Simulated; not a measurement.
# How the atoms sit in LaMg₂

LaMg₂, cubic, space group Fd3̄m (No. 227), a = 8.519 Å. Cell and atoms were relaxed with PBEsol with D3(BJ) dispersion.

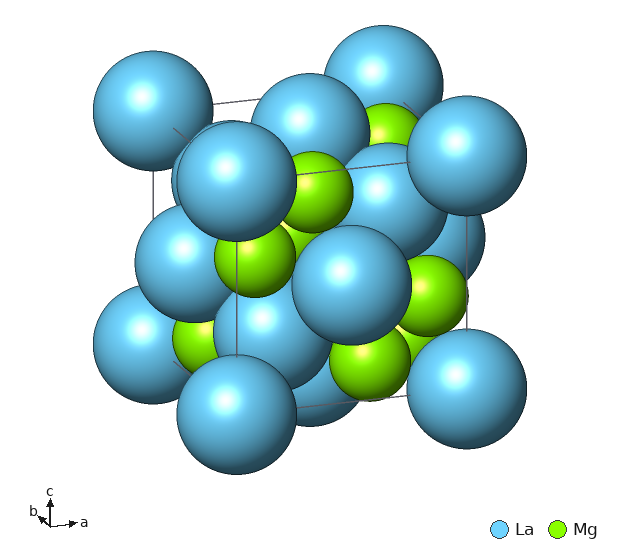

Balls are drawn so that nearest neighbours touch.

Each La has four La neighbours, 3.69 Å away, at the corners of a regular tetrahedron. Around each Mg lie six La and six Mg, at the corners of a distorted icosahedron, six at 3.01 Å and six at 3.53 Å.

With 8 formula units in a cell of 618.2 Å³ the density is 4.03 g/cm³.

The run (cell relaxation, PBEsol+D3(BJ), LaMg2, 6 atoms, k-mesh 6×6×6, cutoff 420 eV) took 5.4 s on 4 threads of AMD EPYC 9R14 (Zen 4), shared host.
